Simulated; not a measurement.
**λ, α²F and ρ(T) of MnS (Fm-3m)**

The plan: relax MnS (Fm-3m), check its phonons, and, if the lattice is stable, compute its Eliashberg function and ρ(T).

Method: DFT PBE, scalar-relativistic, plane waves, PAW; PAW set soft_1.

**1. Starting point**

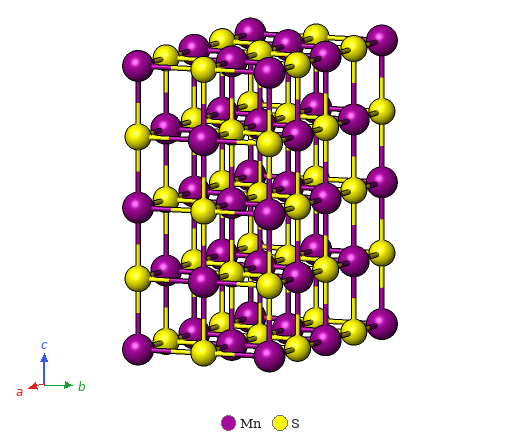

Start, viewed slightly off an axis; manganese purple, sulfur yellow. 2×1×2 cells are drawn. This picture shows the conventional cell, with its axes. Some periodic images of atoms are drawn too.

Structure file:

```cif
data_structure
_symmetry_space_group_name_H-M 'P 1'
_symmetry_Int_Tables_number 1
_cell_length_a 3.6833
_cell_length_b 3.6833
_cell_length_c 3.6833
_cell_angle_alpha 60.000
_cell_angle_beta 60.000
_cell_angle_gamma 60.000
_cell_volume 35.33
loop_
_atom_site_label
_atom_site_type_symbol
_atom_site_fract_x
_atom_site_fract_y
_atom_site_fract_z
_atom_site_occupancy
Mn1 Mn 0.00000 0.00000 0.00000 1
S2 S 0.50000 0.50000 0.50000 1
```

**2. Relaxation**

The structure is brought to rest under this functional.

The input, input.yaml:

```yaml
crystal:
  lattice:
    - [0.0, 2.6045, 2.6045]
    - [2.6045, 0.0, 2.6045]
    - [2.6045, 2.6045, 0.0]
  atoms:
    - { symbol: Mn, position: [0.0, 0.0, 0.0], spin: 4.6 }
    - { symbol: S, position: [0.5, 0.5, 0.5], spin: 0.15 }
kpoints:
  mp_grid: { grid: [10, 10, 10] }
hamiltonian:
  xc: pbe
  pseudopotentials: { kind: paw, paw: { folder: soft_1 } }
scf:
  occupations: { method: gaussian, width: 0.1 }
output:
  forces: true
  stress: true
  eigenvalues: true
  populations: true
magnetization:
  spin_polarized: true
relax:
  adjacent_minimum: "off"
  f_tol: 0.005
  max_steps: 80
  cell: { stress_tol: 0.05 }
```

The run is started by

```sh
$ dft run input.yaml --threads 4 --pin off --max-ram 12288MiB --backend cpu --events-out ev --progress --plain --runs-dir out
```

Numbers of over 12 decimals in the logs are rounded to 6 here.

The log of the run:

```text
Engine: dft, x86_64-unknown-linux-gnu
Pseudopotentials: kind: paw
Pseudopotential: Mn, paw, valence charge 15, recommended cutoff 420 eV (normal), soft_1/Mn.paw
Pseudopotential: S, paw, valence charge 6, recommended cutoff 420 eV (normal), soft_1/S.paw
Functional definition: PBE
  parameter kappa = 0.804
  parameter beta = 0.066725
  exchange = pbe_x(kappa = kappa, mu = beta*pi^2/3)
  correlation = pbe_c(beta = beta)
Crystal: 2 atoms, lattice volume = 35.335 Å³
Basis set: ecut = 420 eV, 701 PW (Γ), exchange–correlation on 50×50×50 points (8 copies of the dense FFT grid, shifted against one another)
Bands: 17, of which v1, the nominal top of the filled ones, is band 11 counted from 1 (10 counted from 0)
Symmetry: 48 space group operations
Space group: Fm-3m (ITA 225), of the structure as read, at distance tolerance 3.3e-5 Å
Magnetic group: BNS 225.116 (UNI 1618), of the structure as read, at distance tolerance 3.3e-5 Å
k-points: 47 of 1000
Non-local potential: Mn, projectors of the file, l = 0: 3, l = 1: 2, l = 2: 3, l = 3: 1
Non-local potential: S, projectors of the file, l = 0: 2, l = 1: 2, l = 2: 1
PAW form: soft (Blöchl's): semilocal exchange-correlation on the pseudo side does not see the compensation charge
PAW one-centre angular grid: Mn, 590 points (default); XC on 64 Gauss nodes
PAW one-centre angular grid: S, 110 points (default); XC on 64 Gauss nodes
Initial density: superposition of atomic densities (chi_scale 0.1, normalization cell, long waves kept (reshape's long-wave potential 0.00 eV rms))
Starting moments: Σ|m| = 4.75 μB on 2 of 2 sites
Initial wavefunctions: pseudopotential atomic-orbital guess
Functional: x = pbe(κ = 0.804, μ = 0.219515), c = pbe(β = 0.066725)
SCF iter   1: F=—  HF=-4801.246402 eV  |F-HF|=—  |Δ(HF+E_count)|=         —  Δρ=5.40e-2 (↑5.40e-2 ↓4.08e-2)  dr2=2.87e0  dr2_m=2.33e-2  M=4.579 μB ∫|m|=4.579 μB  β_m=0.30  ethr=3.10e-3  ⟨swp⟩=6.0  Hψ=8546  notcnv=0
Mixer restart at iter 1: flushing history
preconditioner: auto → Kerker (q_TF=auto, 2.502 Å⁻¹)  [metal: Δε(μ)=0.014 eV  Ē_g=9.430 eV  σ=0.100 eV  W_gap=0.08  n_scr=14 (ndim 8)  ℏωp=22.5 eV  f_vac=0.000  D(μ)=1.27/eV (n_scr^D=14)]
spin=Collinear: Kerker preconditioning applied to the charge; magnetization (m = ρ↑ − ρ↓) channel mixes plain (no charge-response kernel on spin).
SCF iter   2: F=—  HF=-4801.360968 eV  |F-HF|=—  |Δ(HF+E_count)|=   1.15e-1  Δρ=2.32e-2 (↑2.23e-2 ↓2.32e-2)  dr2=7.88e-1  dr2_m=2.16e-3  M=4.591 μB ∫|m|=4.591 μB  β_m=0.42  ethr=3.10e-3  ⟨swp⟩=2.5  Hψ=3475  notcnv=0  defer=151
SCF iter   3: F=—  HF=-4801.647607 eV  |F-HF|=—  |Δ(HF+E_count)|=   2.87e-1  Δρ=7.91e-3 (↑5.65e-3 ↓7.91e-3)  dr2=7.18e-2  dr2_m=1.63e-3  M=4.621 μB ∫|m|=4.622 μB  β_m=0.58  ethr=3.10e-3  ⟨swp⟩=2.1  Hψ=2468  notcnv=0  defer=150
SCF iter   4: F=—  HF=-4801.791847 eV  |F-HF|=—  |Δ(HF+E_count)|=         —  Δρ=5.52e-3 (↑4.05e-3 ↓5.52e-3)  dr2=2.74e-2  dr2_m=2.45e-3  M=4.702 μB ∫|m|=4.702 μB  β_m=0.58  ethr=3.42e-4  ⟨swp⟩=2.3  Hψ=2680  notcnv=0  defer=148
Mixer restart at iter 4: flushing history
SCF iter   5: F=—  HF=-4801.816081 eV  |F-HF|=—  |Δ(HF+E_count)|=   2.42e-2  Δρ=4.17e-3 (↑3.10e-3 ↓4.17e-3)  dr2=1.54e-2  dr2_m=2.12e-3  M=4.722 μB ∫|m|=4.722 μB  β_m=0.55  ethr=1.31e-4  ⟨swp⟩=2.4  Hψ=2472  notcnv=0  defer=147
SCF iter   6: F=—  HF=-4801.823856 eV  |F-HF|=—  |Δ(HF+E_count)|=   7.78e-3  Δρ=1.32e-3 (↑1.18e-3 ↓1.32e-3)  dr2=2.90e-3  dr2_m=7.86e-6  M=4.736 μB ∫|m|=4.736 μB  β_m=0.66  ethr=7.33e-5  ⟨swp⟩=2.0  Hψ=2152  notcnv=0  defer=147
SCF iter   7: F=—  HF=-4801.821925 eV  |F-HF|=—  |Δ(HF+E_count)|=   1.93e-3  Δρ=9.46e-4 (↑7.77e-4 ↓9.46e-4)  dr2=4.20e-4  dr2_m=2.41e-5  M=4.741 μB ∫|m|=4.741 μB  β_m=0.76  ethr=1.38e-5  ⟨swp⟩=2.2  Hψ=2522  notcnv=0  defer=147
SCF iter   8: F=—  HF=-4801.823385 eV  |F-HF|=—  |Δ(HF+E_count)|=   1.46e-3  Δρ=3.88e-4 (↑2.11e-4 ↓3.88e-4)  dr2=7.40e-5  dr2_m=7.26e-6  M=4.736 μB ∫|m|=4.736 μB  β_m=0.88  ethr=2.00e-6  ⟨swp⟩=2.1  Hψ=2389  notcnv=0  defer=147
SCF iter   9: F=—  HF=-4801.823576 eV  |F-HF|=—  |Δ(HF+E_count)|=   1.91e-4  Δρ=1.53e-4 (↑9.56e-5 ↓1.53e-4)  dr2=1.02e-5  dr2_m=3.27e-6  M=4.734 μB ∫|m|=4.734 μB  β_m=0.94  ethr=3.52e-7  ⟨swp⟩=2.1  Hψ=2098  notcnv=0  defer=147
SCF iter  10: F=—  HF=-4801.823590 eV  |F-HF|=—  |Δ(HF+E_count)|=   1.43e-5  Δρ=4.04e-5 (↑1.95e-5 ↓4.04e-5)  dr2=1.06e-6  dr2_m=1.34e-7  M=4.734 μB ∫|m|=4.734 μB  β_m=0.86  ethr=4.86e-8  ⟨swp⟩=2.1  Hψ=2235  notcnv=0  defer=146
SCF iter  11: F=—  HF=-4801.823591 eV  |F-HF|=—  |Δ(HF+E_count)|=   1.62e-7  Δρ=8.32e-6 (↑8.32e-6 ↓7.69e-6)  dr2=3.46e-8  dr2_m=1.47e-8  M=4.734 μB ∫|m|=4.734 μB  β_m=0.93  ethr=5.05e-9  ⟨swp⟩=2.2  Hψ=2167  notcnv=0  defer=146
SCF iter  12: F=-4801.823591 eV  HF=-4801.823591 eV  |F-HF|=2.73e-10  |Δ(HF+E_count)|=   3.78e-8  Δρ=1.27e-6 (↑8.85e-7 ↓1.27e-6)  dr2=1.32e-9  dr2_m=1.33e-10  M=4.734 μB ∫|m|=4.734 μB  ethr=1.65e-10  ⟨swp⟩=5.2  Hψ=6652  notcnv=0
SCF 1 converged in 12 iterations: F = -4801.823591 eV  dr2 = 1.32e-9
  greatest PAW one-centre occupation: 1.000 electrons in one spin orbital (limit 2), on the Mn atom at site 0 (counted from 0), in its partial waves of l = 1
relax step   1: F+E_penalty+E_count = -4801.82359055 eV  Δ(F+E_penalty+E_count) = +0.000e0 eV  max|allowed force component| = 1.735e-29 eV/Å  Δτ_max = 0.0000 Å  P = -2.624 GPa  Ω = 35.335 Å³  (12 SCF iters, dr2 threshold 1.00e-7 eV, accepted)
Crystal: 2 atoms, lattice volume = 34.311 Å³
Basis set: ecut = 420 eV, 645 PW (Γ), exchange–correlation on 50×50×50 points (8 copies of the dense FFT grid, shifted against one another)
Initial density: handed on by an earlier stage of this run
Starting moments: Σ|m| = 4.75 μB on 2 of 2 sites; this step starts from the density that it was given
Initial wavefunctions: those handed on with the density
iter 1 solved again at ethr=3.95e-6 eV; its pass at ethr=3.10e-3 eV (dr2=8.30e-4 eV) is discarded
SCF iter   1: F=—  HF=-4801.834484 eV  |F-HF|=—  |Δ(HF+E_count)|=         —  Δρ=3.65e-3 (↑3.65e-3 ↓3.54e-3)  dr2=8.62e-4  dr2_m=3.88e-3  M=4.663 μB ∫|m|=4.663 μB  β_m=0.65  ethr=3.95e-6  ⟨swp⟩=1.7  Hψ=9830  notcnv=0
preconditioner: auto → none  [metal: Δε(μ)=0.043 eV  Ē_g=9.720 eV  σ=0.100 eV  W_gap=0.23  n_scr=0 (ndim 8)  ℏωp=22.9 eV  f_vac=0.000  D(μ)=1.01/eV (n_scr^D=8)]
SCF iter   2: F=—  HF=-4801.835632 eV  |F-HF|=—  |Δ(HF+E_count)|=   1.15e-3  Δρ=1.72e-3 (↑1.72e-3 ↓1.41e-3)  dr2=9.66e-5  dr2_m=7.37e-4  M=4.661 μB ∫|m|=4.661 μB  β_m=0.65  ethr=3.95e-6  ⟨swp⟩=2.0  Hψ=2185  notcnv=0
[...]
preconditioner: auto → none  [metal: Δε(μ)=0.038 eV  Ē_g=9.822 eV  σ=0.100 eV  W_gap=0.21  n_scr=0 (ndim 8)  ℏωp=23.1 eV  f_vac=0.000  D(μ)=1.30/eV (n_scr^D=14)]
SCF iter   2: F=—  HF=-4801.838958 eV  |F-HF|=—  |Δ(HF+E_count)|=   6.98e-4  Δρ=1.38e-3 (↑1.38e-3 ↓1.26e-3)  dr2=5.21e-5  dr2_m=5.16e-4  M=4.595 μB ∫|m|=4.595 μB  β_m=0.65  ethr=2.31e-6  ⟨swp⟩=2.0  Hψ=2183  notcnv=0
SCF iter   3: F=—  HF=-4801.839347 eV  |F-HF|=—  |Δ(HF+E_count)|=   3.90e-4  Δρ=3.97e-4 (↑1.07e-4 ↓3.97e-4)  dr2=8.59e-5  dr2_m=9.53e-6  M=4.591 μB ∫|m|=4.591 μB  β_m=0.59  ethr=2.48e-7  ⟨swp⟩=2.1  Hψ=2427  notcnv=0
SCF iter   4: F=—  HF=-4801.839419 eV  |F-HF|=—  |Δ(HF+E_count)|=   7.13e-5  Δρ=2.24e-4 (↑2.24e-4 ↓1.52e-4)  dr2=1.35e-6  dr2_m=1.05e-5  M=4.589 μB ∫|m|=4.589 μB  β_m=0.58  ethr=2.48e-7  ⟨swp⟩=2.0  Hψ=2502  notcnv=0
SCF iter   5: F=—  HF=-4801.839435 eV  |F-HF|=—  |Δ(HF+E_count)|=   1.62e-5  Δρ=6.77e-5 (↑3.48e-5 ↓6.77e-5)  dr2=2.39e-6  dr2_m=3.37e-7  M=4.589 μB ∫|m|=4.589 μB  β_m=0.79  ethr=6.41e-9  ⟨swp⟩=2.0  Hψ=2599  notcnv=0
SCF iter   6: F=—  HF=-4801.839446 eV  |F-HF|=—  |Δ(HF+E_count)|=   1.06e-5  Δρ=1.59e-5 (↑1.59e-5 ↓1.15e-5)  dr2=9.91e-8  dr2_m=4.30e-8  M=4.587 μB ∫|m|=4.587 μB  β_m=0.89  ethr=6.41e-9  ⟨swp⟩=2.3  Hψ=2632  notcnv=0
SCF iter   7: F=-4801.839446 eV  HF=-4801.839446 eV  |F-HF|=5.76e-9  |Δ(HF+E_count)|=   2.65e-7  Δρ=5.26e-6 (↑5.26e-6 ↓2.32e-6)  dr2=1.28e-8  dr2_m=2.66e-9  M=4.587 μB ∫|m|=4.587 μB  ethr=4.72e-10  ⟨swp⟩=3.0  Hψ=5584  notcnv=0
SCF 3 converged in 7 iterations: F = -4801.839446 eV  dr2 = 1.28e-8
relax step   3: F+E_penalty+E_count = -4801.83944588 eV  Δ(F+E_penalty+E_count) = -3.180e-3 eV  max|allowed force component| = 2.235e-30 eV/Å  Δτ_max = 0.0000 Å  P = +0.022 GPa  Ω = 33.531 Å³  energy of the carried Pulay correction = +1.025e-3 eV  (7 SCF iters, dr2 threshold 2.00e-7 eV, accepted)
Initial wavefunctions: pseudopotential atomic-orbital guess (no wavefunctions were taken with the density)
iter 1 solved again at ethr=7.72e-8 eV; its pass at ethr=3.10e-3 eV (dr2=1.62e-5 eV) is discarded
SCF iter   1: F=—  HF=-4801.838348 eV  |F-HF|=—  |Δ(HF+E_count)|=         —  Δρ=6.17e-5 (↑5.07e-5 ↓6.17e-5)  dr2=1.66e-6  dr2_m=5.61e-8  M=4.587 μB ∫|m|=4.587 μB  β_m=0.65  ethr=7.72e-8  ⟨swp⟩=3.9  Hψ=13557  notcnv=0
preconditioner: auto → none  [metal: Δε(μ)=0.038 eV  Ē_g=9.829 eV  σ=0.100 eV  W_gap=0.21  n_scr=0 (ndim 8)  ℏωp=23.1 eV  f_vac=0.000  D(μ)=1.37/eV (n_scr^D=14)]
SCF iter   2: F=—  HF=-4801.838348 eV  |F-HF|=—  |Δ(HF+E_count)|=   7.79e-7  Δρ=2.83e-5 (↑2.83e-5 ↓2.04e-5)  dr2=2.26e-7  dr2_m=3.25e-8  M=4.587 μB ∫|m|=4.587 μB  β_m=0.51  ethr=7.91e-9  ⟨swp⟩=2.1  Hψ=2103  notcnv=0
SCF iter   3: F=—  HF=-4801.838348 eV  |F-HF|=—  |Δ(HF+E_count)|=   7.42e-7  Δρ=1.81e-5 (↑1.81e-5 ↓1.09e-5)  dr2=4.59e-8  dr2_m=3.18e-8  M=4.587 μB ∫|m|=4.587 μB  β_m=0.49  ethr=1.08e-9  ⟨swp⟩=2.0  Hψ=2600  notcnv=0
SCF iter   4: F=—  HF=-4801.838348 eV  |F-HF|=—  |Δ(HF+E_count)|=   1.76e-7  Δρ=9.84e-6 (↑6.84e-6 ↓9.84e-6)  dr2=1.80e-8  dr2_m=1.45e-8  M=4.587 μB ∫|m|=4.587 μB  β_m=0.74  ethr=2.18e-10  ⟨swp⟩=2.5  Hψ=2198  notcnv=0
SCF iter   5: F=—  HF=-4801.838349 eV  |F-HF|=—  |Δ(HF+E_count)|=   2.60e-7  Δρ=9.43e-6 (↑9.43e-6 ↓5.76e-6)  dr2=8.71e-9  dr2_m=1.61e-8  M=4.587 μB ∫|m|=4.587 μB  β_m=0.82  ethr=8.57e-11  ⟨swp⟩=2.1  Hψ=2641  notcnv=0
SCF iter   6: F=—  HF=-4801.838349 eV  |F-HF|=—  |Δ(HF+E_count)|=   4.13e-9  Δρ=3.88e-6 (↑1.93e-6 ↓3.88e-6)  dr2=1.29e-8  dr2_m=3.55e-10  M=4.587 μB ∫|m|=4.587 μB  β_m=0.76  ethr=4.15e-11  ⟨swp⟩=3.0  Hψ=2931  notcnv=0
SCF iter   7: F=—  HF=-4801.838349 eV  |F-HF|=—  |Δ(HF+E_count)|=   2.22e-8  Δρ=2.56e-7 (↑1.79e-7 ↓2.56e-7)  dr2=6.63e-11  dr2_m=6.30e-13  M=4.587 μB ∫|m|=4.587 μB  β_m=0.88  ethr=4.15e-11  ⟨swp⟩=2.0  Hψ=2514  notcnv=0
SCF iter   8: F=—  HF=-4801.838349 eV  |F-HF|=—  |Δ(HF+E_count)|=  6.37e-10  Δρ=8.39e-8 (↑2.22e-8 ↓8.39e-8)  dr2=3.57e-12  dr2_m=3.81e-13  M=4.587 μB ∫|m|=4.587 μB  β_m=0.94  ethr=1.00e-12  ⟨swp⟩=2.6  Hψ=2517  notcnv=0
SCF iter   9: F=-4801.838349 eV  HF=-4801.838349 eV  |F-HF|=1.82e-12  |Δ(HF+E_count)|=  5.46e-12  Δρ=1.93e-8 (↑5.15e-9 ↓1.93e-8)  dr2=1.26e-13  dr2_m=3.84e-14  M=4.587 μB ∫|m|=4.587 μB  ethr=1.00e-12  ⟨swp⟩=4.2  Hψ=6109  notcnv=0
SCF 4 converged in 9 iterations: F = -4801.838349 eV  dr2 = 1.26e-13
relax step   4: F+E_penalty+E_count = -4801.83834875 eV  Δ(F+E_penalty+E_count) = +1.097e-3 eV  max|allowed force component| = 3.139e-30 eV/Å  Δτ_max = 0.0000 Å  P = +0.037 GPa  Ω = 33.531 Å³  stress off target by 3.66e-2 GPa  SCF on the basis re-selected at this cell (its energy is not comparable with the rows above)  (9 SCF iters)
basis re-selected at this cell: Δ(F+E_penalty+E_count) = +1.097e-3 eV, ΔP = +0.015 GPa vs the last step (what re-selecting the basis moved, of the pressure what is left beyond the Pulay correction that the steps carried, after the strain that the cell walked since its last selection, with what the two solves' SCF thresholds leave and, on support functions, any second-order correction that the steps lacked; it is no m [...]
SCF converged after 9 iterations
Magnetization: 4.5868 μB (12.7934 up, 8.2066 down)
Absolute magnetization: 4.5870 μB (∫|ρ↑−ρ↓|, with the PAW one-centre terms)
Spin contamination: 0.0353 ħ² per cell (⟨S²⟩ above its minimum at these occupations)
Per-site moments (μB) at R_I (Å): [(4.089830, 1.055755), (0.142278, 1.055755)]
Free energy (F): -4801.838349 eV
Harris-Foulkes:  -4801.838349 eV  (|F-HF|=1.82e-12)
Internal energy: -4801.831465 eV  (E = F + TS)
E sigma→0 (E₀):  -4801.834907 eV
Entropy (-TS):   -0.006883 eV (-3.442 meV/atom)
Fermi energy:    11.096981 eV
--- Per-component energies (eV) ---
  E_band       = -283.392783
  E_kinetic    = 419.837962
  E_local      = -2636.211167  (includes V_loc(G=0)·N_el)
  E_nonlocal   = 501.772068
  E_hartree    = 1009.090486
  E_xc         = -196.086732
  E_vxc        = -219.606974  (∫ρ·V_xc dr)
  E_paw        = -1941.201003  (= ΣΔE_a)
  E_vpaw       = -367.365731  (= ΣTr[D̂ρ^β])
  E_aug_tail   = 0.000104  (compensation charges beyond the density's cutoff)
  E_ewald      = -1959.033185
  E_smearing   = -0.006883  (= −TS)
  E_closure    = 0.000000  (closes the sum)
  Σ components = -4801.838349   (vs F -4801.838349, Δ=0.00e0)
--- Forces (eV/Å), atoms counted from 1 ---
  atom   1  Mn    -0.00000000     0.00000000    -0.00000000
  atom   2  S      0.00000000    -0.00000000     0.00000000
  max |Σ_I F_I| component: 4.50e-30 eV/Å
--- Stress (GPa, compression-positive) ---
        0.036637      -0.000000      -0.000000
       -0.000000       0.036637      -0.000000
       -0.000000      -0.000000       0.036637
  P = ⅓ Tr σ = 0.0366 GPa (0.366 kbar)
--- Band table (eV; the first three rows and the last of 94) ---
  k-point 0 ↑: bands = [... 7 lower, 7.6820, 7.7869, 7.7869, 9.1153, 9.1153, 9.1153, 13.1637, 19.6771, ... 2 higher]
  k-point 1 ↑: bands = [... 7 lower, 7.4235, 7.7501, 7.7501, 8.7334, 9.5180, 9.5180, 13.8094, 18.8557, ... 2 higher]
  k-point 2 ↑: bands = [... 7 lower, 6.8720, 7.8845, 7.8845, 8.4841, 10.2315, 10.2315, 14.7576, 18.1007, ... 2 higher]
  k-point 46 ↓: bands = [... 7 lower, 6.7546, 11.6207, 12.2097, 12.2788, 12.5783, 12.5906, 16.3271, 18.5679, ... 2 higher]
--- Relaxed structure (3 steps of the walk, 3 accepted, 1 SCFs on fresh bases) ---
  F+E_penalty+E_count = -4801.83834875 eV   max|allowed force component| = 3.139e-30 eV/Å   (the final SCF, on the basis selected at the relaxed cell)
  cell:  # Å, volume = 33.5311 Å³
    - [0, 2.559405, 2.559405]
    - [2.559405, 0, 2.559405]
    - [2.559405, 2.559405, 0]
  atoms:
    - { symbol: Mn, position: [0, 0, 0] }
    - { symbol: S, position: [0.5, 0.5, 0.5] }
--- Löwdin populations: 2 sites ---
  site symbol       q [e]    m [muB]
     0     Mn     14.0293     4.3458
     1      S      6.8076     0.2071
  spilling = 0.007768 (of n_electrons = 21.000000)
```

It took 3.9 s on 4 threads of Intel Xeon Platinum 8488C (Sapphire Rapids), shared host; peak memory 0.4 GiB; 13 s of CPU time.

Step by step:

```tsv
step	energy less that of the first step (eV)	largest force component (eV/Å)	pressure (GPa)	volume (Å³)
1	0.0000	0.0000	-2.62	35.33
2	-0.0127	0.0000	-1.17	34.31
3	-0.0159	0.0000	0.02	33.53
4*	-0.0148	0.0000	0.04	33.53
```

Relaxation steps marked * repeat the geometry before them on a plane-wave basis chosen anew for their cell, so energy and pressure can jump there.

Forces are held to the 48 operations that the run works with; a distortion that breaks them can't arise in this run.

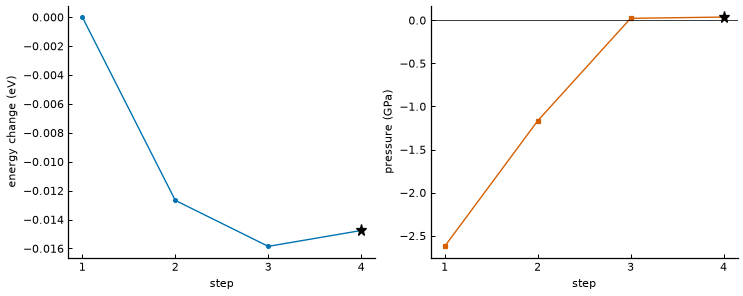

Energy and pressure along the relaxation. Stars mark steps on a basis chosen anew.

```tsv
conventional cell, symmetrised	before	after	change
a (Å)	5.209	5.119	-1.7 %
b (Å)	5.209	5.119	-1.7 %
c (Å)	5.209	5.119	-1.7 %
volume (Å³/atom)	17.67	16.77	-5.1 %
```

Final coordinates:

```xyz
2
Lattice="0.0000 2.5594 2.5594 2.5594 0.0000 2.5594 2.5594 2.5594 0.0000" Properties=species:S:1:pos:R:3 pbc="T T T"
Mn    0.0000    0.0000    0.0000
S     2.5594    2.5594    2.5594
```

Numbers from this step:

```yaml
magnetization: 4.587 μB
absolute_magnetization: 4.587 μB
site_moments: 4.090, 0.1423 μB
pressure: 0.03664 GPa
volume_per_atom: 16.77 Å³/atom
metallic_on_mesh: yes
gap_on_the_k_mesh: 0 eV
```

The largest force is now zero by symmetry and the largest stress component 0.037 GPa, small enough for phonons.

(Part 1 of 5 ends here.)

[Logs are printed without paths, hosts, clocks, repeated set-up lines and the standing remarks that a program may print on its own settings, such as how far it seeks lower states.]

[Hosts, paths, dates, database ids (printed as entryN), source tags and the programs' standing remarks are cut or masked in the printed files.]
